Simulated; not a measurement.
**Sr2CaN2 sheet: optical absorption**

Aim: how much light one layer of Sr2CaN2 absorbs, and at which energies.

Method: DFT, PBE, plane-wave PAW, default files, scalar-relativistic, independent-particle optical response without local fields.

## (1) Set-up

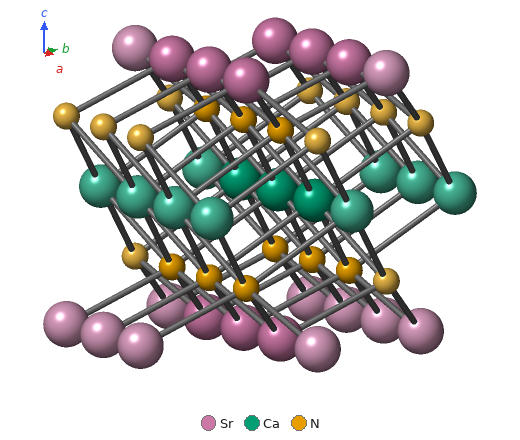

The starting structure, seen from the side, with the c axis up (strontium pink, calcium teal, nitrogen orange). 2×1×1 cells are drawn. Some periodic images of atoms are drawn too.

The cell holds 5 atoms: 2 Sr, 1 Ca and 2 N. Its edges and angles: a = 3.802 Å, b = 6.586 Å, c = 34.565 Å, α = 90.0°, β = 90.0°, γ = 150.0°. It derives from Sr2CaN2. One layer cut from layered Sr2CaN2. Vacuum lies along c. The height across the vacuum is the one that the program set for its solve, not the one typed.

Coordinates:

```cif
data_structure
_symmetry_space_group_name_H-M 'P 1'
_symmetry_Int_Tables_number 1
_cell_length_a 3.8022
_cell_length_b 6.5856
_cell_length_c 34.5645
_cell_angle_alpha 90.000
_cell_angle_beta 90.000
_cell_angle_gamma 150.000
_cell_volume 432.74
loop_
_atom_site_label
_atom_site_type_symbol
_atom_site_fract_x
_atom_site_fract_y
_atom_site_fract_z
_atom_site_occupancy
Sr1 Sr 0.00000 0.00000 0.38717 1
Sr2 Sr 0.00000 0.33333 0.23145 1
Ca3 Ca 0.00000 0.66667 0.30931 1
N4 N 0.00000 0.00000 0.26446 1
N5 N 0.00000 0.33333 0.35416 1
```

## (2) Relaxation

Spectra hang on bond lengths, so the cell is first brought to its minimum.

This step: DFT, PBE, plane-wave PAW, default files, scalar-relativistic, relaxation.

Contents of input.yaml:

```yaml
crystal:
  lattice:
    - [3.80217927, 0.0, 0.0]
    - [-5.7032689, 3.29278384, 0.0]
    - [0.0, 0.0, 21.38226034]
  atoms:
    - { symbol: Sr, position: [0.0, 0.0, 0.62585808] }
    - { symbol: Sr, position: [0.0, 0.33333333, 0.37414192] }
    - { symbol: Ca, position: [0.0, 0.66666667, 0.5] }
    - { symbol: "N", position: [0.0, 0.0, 0.42750139] }
    - { symbol: "N", position: [0.0, 0.33333333, 0.57249861] }
  periodic: [true, true, false]
kpoints:
  mp_grid: { grid: [14, 14, 1] }
scf:
  occupations: { method: fermi_dirac, width: 0.05 }
hamiltonian:
  xc: pbe
  pseudopotentials: { kind: paw }
output:
  forces: true
  stress: true
relax:
  f_tol: 0.02
  max_steps: 50
  cell: {}
```

Started as:

```bash
> dft run input.yaml --threads 4 --pin off --max-ram 8192MiB --backend cpu --events-out ev --progress --plain --runs-dir out
```

Numbers of over 12 decimals in the logs are rounded to 6 here.

What it wrote:

```text
Warning: crystal.periodic: the lattice vector that does not repeat stood 0.000° off the slab's normal, 21.382 Å along it as the deck builds it. The run solves the slab on a vector along the normal, 34.565 Å long, with every atom where it was (on the deck's vector they left 16.00 Å outside them, and the widest stretch free of ions among them is 1.55 Å). A fractional position that the run reports is one of the run's ce [...]
crystal.periodic: the lattice vector that does not repeat stood 0.000° off the slab's normal, 21.382 Å along it as the deck builds it. The run solves the slab on a vector along the normal, 34.565 Å long, with every atom where it was (on the deck's vector they left 16.00 Å outside them, and the widest stretch free of ions among them is 1.55 Å). A fractional position that the run reports is one of the run's cell, which [...]
Engine: dft, x86_64-unknown-linux-gnu
Pseudopotentials: kind: paw
Pseudopotential: Sr, paw, valence charge 10, recommended cutoff 420 eV (normal), Sr.paw
Pseudopotential: Ca, paw, valence charge 10, recommended cutoff 420 eV (normal), Ca.paw
Pseudopotential: N, paw, valence charge 5, recommended cutoff 420 eV (normal), N.paw
Functional definition: PBE
  parameter kappa = 0.804
  parameter beta = 0.066725
  exchange = pbe_x(kappa = kappa, mu = beta*pi^2/3)
  correlation = pbe_c(beta = beta)
Crystal: 5 atoms, lattice volume = 432.739 Å³
Basis set: ecut = 420 eV, 8431 PW (Γ), exchange–correlation on 54×90×480 points (8 copies of the dense FFT grid, shifted against one another)
Bands: 25, of which v1, the nominal top of the filled ones, is band 20 counted from 1 (19 counted from 0)
Symmetry: 12 space group operations
Space group: P-3m1 (ITA 164), of the structure as read, at distance tolerance 7.6e-5 Å
k-points: 24 of 196
Non-local potential: Sr, projectors of the file, l = 0: 3, l = 1: 2, l = 2: 2
Non-local potential: Ca, projectors of the file, l = 0: 3, l = 1: 2, l = 2: 2
Non-local potential: N, projectors of the file, l = 0: 2, l = 1: 2, l = 2: 1
PAW form: soft (Blöchl's): semilocal exchange-correlation on the pseudo side does not see the compensation charge
PAW one-centre angular grid: Sr, 110 points (default); XC on 64 Gauss nodes
PAW one-centre angular grid: Ca, 110 points (default); XC on 64 Gauss nodes
PAW one-centre angular grid: N, 110 points (default); XC on 64 Gauss nodes
Initial density: superposition of atomic densities (neutral atoms: chi_scale 0, normalization atom), corrected by the library's trained network
Initial wavefunctions: pseudopotential atomic-orbital guess
Functional: x = pbe(κ = 0.804, μ = 0.219515), c = pbe(β = 0.066725)
SCF iter   1: F=—  HF=-9675.696441 eV  |F-HF|=—  |Δ(HF+E_count)|=         —  Δρ=2.88e-3  dr2=4.41e-1  ethr=1.77e-3  ⟨swp⟩=16.2  Hψ=5532  notcnv=0
preconditioner: auto → LDOS  [insulator: Δε(μ)=0.227 eV  Ē_g=11.302 eV  σ=0.050 eV  W_gap=0.81  n_scr=20 (ndim 8)  ℏωp=9.4 eV  f_vac=0.688  D(μ)=0.48/eV (n_scr^D=4)  ε∞_Penn≈1.7  β→1.0]
SCF iter   2: F=—  HF=-9676.098082 eV  |F-HF|=—  |Δ(HF+E_count)|=   4.02e-1  Δρ=1.48e-2  dr2=8.64e0  ethr=1.10e-3  ⟨swp⟩=4.2  Hψ=1384  notcnv=0  defer=13  recentre
SCF iter   3: F=—  HF=-9675.668815 eV  |F-HF|=—  |Δ(HF+E_count)|=   4.29e-1  Δρ=1.08e-3  dr2=8.73e-2  ethr=1.10e-3  ⟨swp⟩=4.3  Hψ=1894  notcnv=0  defer=5
SCF iter   4: F=—  HF=-9675.660686 eV  |F-HF|=—  |Δ(HF+E_count)|=   8.13e-3  Δρ=7.04e-4  dr2=3.67e-2  ethr=2.18e-4  ⟨swp⟩=2.6  Hψ=901  notcnv=0  defer=5
SCF iter   5: F=—  HF=-9675.658780 eV  |F-HF|=—  |Δ(HF+E_count)|=   1.91e-3  Δρ=5.57e-4  dr2=8.88e-3  ethr=9.17e-5  ⟨swp⟩=3.3  Hψ=939  notcnv=0  defer=6
SCF iter   6: F=—  HF=-9675.658238 eV  |F-HF|=—  |Δ(HF+E_count)|=   5.42e-4  Δρ=2.27e-4  dr2=1.16e-3  ethr=2.22e-5  ⟨swp⟩=1.8  Hψ=773  notcnv=0  defer=6
SCF iter   7: F=—  HF=-9675.658078 eV  |F-HF|=—  |Δ(HF+E_count)|=   1.60e-4  Δρ=5.06e-5  dr2=2.50e-5  ethr=2.90e-6  ⟨swp⟩=1.8  Hψ=825  notcnv=0  defer=6
SCF iter   8: F=—  HF=-9675.658025 eV  |F-HF|=—  |Δ(HF+E_count)|=   5.31e-5  Δρ=3.92e-5  dr2=3.56e-5  ethr=6.25e-8  ⟨swp⟩=2.8  Hψ=1181  notcnv=0  defer=6
SCF iter   9: F=—  HF=-9675.658023 eV  |F-HF|=—  |Δ(HF+E_count)|=   1.92e-6  Δρ=1.18e-5  dr2=7.49e-6  ethr=6.25e-8  ⟨swp⟩=1.6  Hψ=648  notcnv=0  defer=6
SCF iter  10: F=-9675.658022 eV  HF=-9675.658022 eV  |F-HF|=4.14e-8  |Δ(HF+E_count)|=   6.58e-7  Δρ=1.96e-6  dr2=9.39e-8  ethr=2.50e-10  ⟨swp⟩=5.9  Hψ=3226  notcnv=0
SCF 1 converged in 10 iterations: F = -9675.658022 eV  dr2 = 9.39e-8
  greatest PAW one-centre occupation: 0.995 electrons in one spin orbital (limit 2), on the Ca atom at site 2 (counted from 0), in its partial waves of l = 0
relax step   1: F+E_penalty+E_count = -9675.65802222 eV  Δ(F+E_penalty+E_count) = +0.000e0 eV  max|allowed force component| = 1.760e-1 eV/Å  Δτ_max = 0.0000 Å  P = -0.551 N/m  Ω = 432.739 Å³  fix = [c, alpha, beta]  reactions: c -0.000 N/m  (10 SCF iters, dr2 threshold 1.00e-7 eV, accepted)
Crystal: 5 atoms, lattice volume = 433.610 Å³
Basis set: ecut = 420 eV, 8491 PW (Γ), exchange–correlation on 54×90×480 points (8 copies of the dense FFT grid, shifted against one another)
Initial density: handed on by an earlier stage of this run
Initial wavefunctions: those handed on with the density
iter 1 solved again at ethr=1.21e-3 eV; its pass at ethr=3.10e-3 eV (dr2=4.82e-1 eV) is discarded
SCF iter   1: F=—  HF=-9675.686236 eV  |F-HF|=—  |Δ(HF+E_count)|=         —  Δρ=5.26e-3  dr2=4.49e-1  ethr=1.21e-3  ⟨swp⟩=1.2  Hψ=4019  notcnv=0
preconditioner: auto → LDOS  [insulator: Δε(μ)=0.184 eV  Ē_g=11.235 eV  σ=0.050 eV  W_gap=0.73  n_scr=20 (ndim 8)  ℏωp=9.4 eV  f_vac=0.717  D(μ)=0.54/eV (n_scr^D=4)  ε∞_Penn≈1.7  β→1.0]
SCF iter   2: F=—  HF=-9675.988347 eV  |F-HF|=—  |Δ(HF+E_count)|=   3.02e-1  Δρ=1.53e-2  dr2=6.18e0  ethr=1.12e-3  ⟨swp⟩=4.5  Hψ=1511  notcnv=0  defer=1  recentre
SCF iter   3: F=—  HF=-9675.649127 eV  |F-HF|=—  |Δ(HF+E_count)|=   3.39e-1  Δρ=2.40e-3  dr2=9.22e-2  ethr=1.12e-3  ⟨swp⟩=4.0  Hψ=1346  notcnv=0  defer=2
SCF iter   4: F=—  HF=-9675.640732 eV  |F-HF|=—  |Δ(HF+E_count)|=   8.40e-3  Δρ=3.85e-4  dr2=9.45e-4  ethr=2.30e-4  ⟨swp⟩=2.6  Hψ=979  notcnv=0  defer=10
SCF iter   5: F=—  HF=-9675.640354 eV  |F-HF|=—  |Δ(HF+E_count)|=   3.78e-4  Δρ=1.29e-4  dr2=2.47e-4  ethr=2.36e-6  ⟨swp⟩=2.8  Hψ=1168  notcnv=0  defer=10
SCF iter   6: F=—  HF=-9675.640276 eV  |F-HF|=—  |Δ(HF+E_count)|=   7.75e-5  Δρ=8.58e-5  dr2=1.63e-4  ethr=6.18e-7  ⟨swp⟩=2.3  Hψ=1013  notcnv=0  defer=10
SCF iter   7: F=—  HF=-9675.640270 eV  |F-HF|=—  |Δ(HF+E_count)|=   6.40e-6  Δρ=2.69e-5  dr2=5.53e-5  ethr=4.06e-7  ⟨swp⟩=1.2  Hψ=598  notcnv=0  defer=10
SCF iter   8: F=—  HF=-9675.640266 eV  |F-HF|=—  |Δ(HF+E_count)|=   4.51e-6  Δρ=1.54e-5  dr2=8.57e-6  ethr=1.38e-7  ⟨swp⟩=1.9  Hψ=750  notcnv=0  defer=10
SCF iter   9: F=—  HF=-9675.640264 eV  |F-HF|=—  |Δ(HF+E_count)|=   1.31e-6  Δρ=5.94e-6  dr2=5.11e-7  ethr=1.25e-9  ⟨swp⟩=5.4  Hψ=3179  notcnv=0
SCF iter  10: F=-9675.640264 eV  HF=-9675.640264 eV  |F-HF|=1.20e-9  |Δ(HF+E_count)|=   9.96e-8  Δρ=1.18e-6  dr2=9.60e-9  ethr=1.25e-9  ⟨swp⟩=4.5  Hψ=2020  notcnv=0
SCF 2 converged in 10 iterations: F = -9675.640264 eV  dr2 = 9.60e-9
relax step   2: F+E_penalty+E_count = -9675.64026413 eV  Δ(F+E_penalty+E_count) = +1.776e-2 eV  max|allowed force component| = 3.606e-1 eV/Å  Δτ_max = 0.1001 Å  P = +1.004 N/m  Ω = 433.610 Å³  energy of the carried Pulay correction = -2.310e-4 eV  fix = [c, alpha, beta]  (10 SCF iters, dr2 threshold 5.00e-7 eV, rejected (line search))
Crystal: 5 atoms, lattice volume = 432.298 Å³
iter 1 solved again at ethr=9.46e-4 eV; its pass at ethr=3.10e-3 eV (dr2=3.78e-1 eV) is discarded
SCF iter   1: F=—  HF=-9675.695429 eV  |F-HF|=—  |Δ(HF+E_count)|=         —  Δρ=4.41e-3  dr2=4.07e-1  ethr=9.46e-4  ⟨swp⟩=1.3  Hψ=3839  notcnv=0
eigensolver tolerance schedule calibrated: the retry pair's looser diagonalisation under-reported the residual by θ = 0.07 (0.14/decade); ethr = c·dr2/N_el runs at the constant in force after the calibration composes with the one it found (an armed cap, an earlier calibration), c = 5.4e-2
preconditioner: auto → LDOS  [metal: Δε(μ)=0.082 eV  Ē_g=10.925 eV  σ=0.050 eV  W_gap=0.36  n_scr=20 (ndim 8)  ℏωp=9.5 eV  f_vac=0.700  D(μ)=3.41/eV (n_scr^D=12)  β→1.0]
SCF iter   2: F=—  HF=-9675.668812 eV  |F-HF|=—  |Δ(HF+E_count)|=   2.66e-2  Δρ=1.93e-3  dr2=7.37e-2  ethr=5.51e-4  ⟨swp⟩=4.6  Hψ=1336  notcnv=0
SCF iter   3: F=—  HF=-9675.663271 eV  |F-HF|=—  |Δ(HF+E_count)|=   5.54e-3  Δρ=4.16e-4  dr2=8.08e-4  ethr=9.99e-5  ⟨swp⟩=2.6  Hψ=1105  notcnv=0
SCF iter   4: F=—  HF=-9675.663190 eV  |F-HF|=—  |Δ(HF+E_count)|=   8.08e-5  Δρ=1.07e-4  dr2=1.86e-4  ethr=1.09e-6  ⟨swp⟩=3.0  Hψ=1314  notcnv=0
SCF iter   5: F=—  HF=-9675.663224 eV  |F-HF|=—  |Δ(HF+E_count)|=   3.48e-5  Δρ=5.28e-5  dr2=1.26e-5  ethr=2.52e-7  ⟨swp⟩=2.3  Hψ=993  notcnv=0
SCF iter   6: F=—  HF=-9675.663250 eV  |F-HF|=—  |Δ(HF+E_count)|=   2.56e-5  Δρ=4.05e-6  dr2=5.90e-8  ethr=1.70e-8  ⟨swp⟩=3.4  Hψ=1103  notcnv=0
SCF iter   7: F=—  HF=-9675.663168 eV  |F-HF|=—  |Δ(HF+E_count)|=   8.24e-5  Δρ=1.33e-6  dr2=1.04e-8  ethr=7.99e-11  ⟨swp⟩=3.1  Hψ=1451  notcnv=0
SCF iter   8: F=—  HF=-9675.663168 eV  |F-HF|=—  |Δ(HF+E_count)|=   3.99e-8  Δρ=3.99e-7  dr2=4.88e-9  ethr=1.41e-11  ⟨swp⟩=2.2  Hψ=1115  notcnv=0
SCF iter   9: F=—  HF=-9675.663168 eV  |F-HF|=—  |Δ(HF+E_count)|=  4.89e-10  Δρ=1.42e-7  dr2=1.11e-9  ethr=6.61e-12  ⟨swp⟩=2.6  Hψ=1021  notcnv=0
SCF iter  10: F=-9675.663168 eV  HF=-9675.663168 eV  |F-HF|=3.27e-11  |Δ(HF+E_count)|=   1.07e-9  Δρ=3.56e-8  dr2=1.56e-11  ethr=1.00e-12  ⟨swp⟩=8.4  Hψ=4082  notcnv=0
SCF 3 converged in 10 iterations: F = -9675.663168 eV  dr2 = 1.56e-11
relax step   3: F+E_penalty+E_count = -9675.66316765 eV  Δ(F+E_penalty+E_count) = -5.145e-3 eV  max|allowed force component| = 1.968e-3 eV/Å  Δτ_max = 0.0228 Å  P = -0.032 N/m  Ω = 432.298 Å³  energy of the carried Pulay correction = +1.173e-4 eV  fix = [c, alpha, beta]  reactions: c -0.000 N/m  (10 SCF iters, accepted)
Initial wavefunctions: pseudopotential atomic-orbital guess (no wavefunctions were taken with the density)
iter 1 solved again at ethr=2.94e-6 eV; its pass at ethr=3.10e-3 eV (dr2=1.18e-3 eV) is discarded
SCF iter   1: F=—  HF=-9675.663095 eV  |F-HF|=—  |Δ(HF+E_count)|=         —  Δρ=4.46e-6  dr2=4.47e-8  ethr=2.94e-6  ⟨swp⟩=4.1  Hψ=7253  notcnv=0
eigensolver tolerance schedule: the retry pair's looser diagonalisation over-reported the residual by 26325.72 of it (diagonalisation noise at an unbounded share of the residual, at the tolerance the schedule requests for it); recorded, not acted on — ethr = c·dr2/N_el stays at c = 1.0e-1
preconditioner: auto → LDOS  [insulator: Δε(μ)=0.173 eV  Ē_g=11.043 eV  σ=0.050 eV  W_gap=0.67  n_scr=20 (ndim 8)  ℏωp=9.5 eV  f_vac=0.704  D(μ)=1.70/eV (n_scr^D=8)  ε∞_Penn≈1.7  β→1.0]
SCF iter   2: F=—  HF=-9675.663035 eV  |F-HF|=—  |Δ(HF+E_count)|=   6.01e-5  Δρ=5.35e-6  dr2=9.11e-8  ethr=1.12e-10  ⟨swp⟩=5.7  Hψ=2427  notcnv=0
SCF iter   3: F=—  HF=-9675.663035 eV  |F-HF|=—  |Δ(HF+E_count)|=   2.19e-8  Δρ=2.31e-6  dr2=1.30e-8  ethr=1.12e-10  ⟨swp⟩=2.2  Hψ=1056  notcnv=0
SCF iter   4: F=—  HF=-9675.663035 eV  |F-HF|=—  |Δ(HF+E_count)|=   3.83e-9  Δρ=1.13e-6  dr2=3.76e-9  ethr=3.26e-11  ⟨swp⟩=2.4  Hψ=1023  notcnv=0
SCF iter   5: F=—  HF=-9675.663035 eV  |F-HF|=—  |Δ(HF+E_count)|=   1.30e-9  Δρ=1.50e-7  dr2=1.26e-10  ethr=9.39e-12  ⟨swp⟩=2.0  Hψ=1074  notcnv=0
SCF iter   6: F=-9675.663035 eV  HF=-9675.663035 eV  |F-HF|=8.91e-11  |Δ(HF+E_count)|=  4.73e-11  Δρ=4.05e-8  dr2=1.86e-11  ethr=1.00e-12  ⟨swp⟩=8.1  Hψ=4408  notcnv=0
SCF 4 converged in 6 iterations: F = -9675.663035 eV  dr2 = 1.86e-11
relax step   4: F+E_penalty+E_count = -9675.66303492 eV  Δ(F+E_penalty+E_count) = +1.327e-4 eV  max|allowed force component| = 1.978e-3 eV/Å  Δτ_max = 0.0000 Å  P = -0.034 N/m  Ω = 432.298 Å³  fix = [c, alpha, beta]  reactions: c -0.000 N/m  stress off target by 3.43e-2 N/m on what of the cell is left free  SCF on the basis re-selected at this cell (its energy is not comparable with the rows above)  (6 SCF iters)
basis re-selected at this cell: Δ(F+E_penalty+E_count) = +1.327e-4 eV, ΔP = -0.002 N/m vs the last step (what re-selecting the basis moved, of the pressure what is left beyond the Pulay correction that the steps carried, after the strain that the cell walked since its last selection, with what the two solves' SCF thresholds leave and, on support functions, any second-order correction that the steps lacked; it is no m [...]
SCF converged after 6 iterations
Free energy (F): -9675.663035 eV
Harris-Foulkes:  -9675.663035 eV  (|F-HF|=8.91e-11)
Internal energy: -9675.644275 eV  (E = F + TS)
E sigma→0 (E₀):  -9675.653655 eV
Entropy (-TS):   -0.018760 eV (-3.752 meV/atom)
Fermi energy:    -2.144790 eV
--- Per-component energies (eV) ---
  E_band       = -663.421794
  E_kinetic    = 1027.212146
  E_local      = -74427.509777  (includes V_loc(G=0)·N_el)
  E_nonlocal   = 558.911148
  E_hartree    = 36504.589929
  E_xc         = -605.250831
  E_vxc        = -649.613687  (∫ρ·V_xc dr)
  E_paw        = -6500.434746  (= ΣΔE_a)
  E_vpaw       = -181.600676  (= ΣTr[D̂ρ^β])
  E_aug_tail   = 0.000172  (compensation charges beyond the density's cutoff)
  E_ewald      = 33766.837683
  E_smearing   = -0.018760  (= −TS)
  E_closure    = -0.000000  (closes the sum)
  Σ components = -9675.663035   (vs F -9675.663035, Δ=0.00e0)
--- Forces (eV/Å), atoms counted from 1 ---
  atom   1  Sr     0.00000000     0.00000000    -0.00197808
  atom   2  Sr     0.00000000     0.00000000     0.00197808
  atom   3  Ca    -0.00000000    -0.00000000     0.00000000
  atom   4  N      0.00000000    -0.00000000    -0.00159737
  atom   5  N     -0.00000000     0.00000000     0.00159737
  max |Σ_I F_I| component: 7.40e-17 eV/Å
--- 2D stress c σ (N/m, compression-positive) ---
       -0.034347       0.000000      -0.000000
        0.000000      -0.034347       0.000000
       -0.000000       0.000000      -0.000000
  P = ½ c Tr σ = -0.0343 N/m
--- Relaxed structure (3 steps of the walk, 2 accepted, 1 SCFs on fresh bases) ---
  F+E_penalty+E_count = -9675.66303492 eV   max|allowed force component| = 1.978e-3 eV/Å   (the final SCF, on the basis selected at the relaxed cell)
  cell:  # Å, volume = 432.2975 Å³
    - [3.800238, -2.8852774001102427e-9, 0]
    - [-5.700357, 3.291103, 0]
    - [0, 0, 34.564521]
  atoms:
    - { symbol: Sr, position: [-4.446907985718391e-19, -2.279688021117516e-17, 0.386507] }
    - { symbol: Sr, position: [0, 0.333333, 0.232112] }
    - { symbol: Ca, position: [2.220446049250313e-16, 0.666667, 0.309309] }
    - { symbol: N, position: [0, -2.2620636231771345e-17, 0.264323] }
    - { symbol: N, position: [0, 0.333333, 0.354295] }
```

Wall time 16 s (4 threads of Intel Xeon Platinum 8488C (Sapphire Rapids), shared host); peak memory 0.97 GiB; 56 s of CPU time.

With the open boundary the program solves in a cell lengthened to 34.6 Å along the normal; volumes below are of that cell.

The steps of the relaxation:

```tsv
step	energy less that of the first step (eV)	largest force component (eV/Å)	volume (Å³)
1	0.0000	0.1760	432.74
2	0.0178	0.3606	433.61
3	-0.0051	0.0020	432.30
4*	-0.0050	0.0020	432.30
```

Relaxation steps marked * repeat the geometry before them on a plane-wave basis chosen anew for their cell, so energy and pressure can jump there. Relaxation step 2 was tried and not accepted.

Forces are held to the 12 operations that the run works with; a distortion that breaks them can't arise in this run.

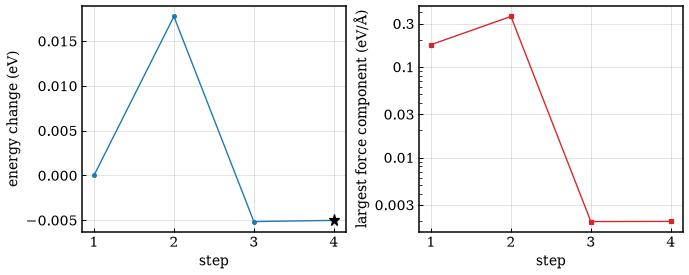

Energy and largest force along the relaxation. Stars mark steps on a basis chosen anew.

```tsv
cell as run	before	after	change
a (Å)	3.802	3.800	-0.1 %
b (Å)	6.586	6.582	-0.1 %
```

The atoms that moved most (Å, along periodic axes as changes of fractional coordinates times the final cell, across vacuum about the mean position):

```tsv
atom	dx	dy	dz	length
Sr2	0.000	0.000	0.023	0.023
Sr1	0.000	0.000	-0.023	0.023
```

Final coordinates:

```xyz
5
Lattice="3.8002 0.0000 0.0000 -5.7004 3.2911 0.0000 0.0000 0.0000 34.5645" Properties=species:S:1:pos:R:3
Sr    0.0000    0.0000   13.3594
Sr   -1.9001    1.0970    8.0228
Ca   -3.8002    2.1941   10.6911
N     0.0000    0.0000    9.1362
N    -1.9001    1.0970   12.2461
```

The relaxation ends with a largest force component of 0.0020 eV/Å.

(Continued in part 2 of 2.)

[Logs are printed without paths, hosts, clocks, repeated set-up lines and the standing remarks that a program may print on its own settings, such as how far it seeks lower states.]

[Hosts, paths, dates, database ids (printed as entryN), source tags and the programs' standing remarks are cut or masked in the printed files.]
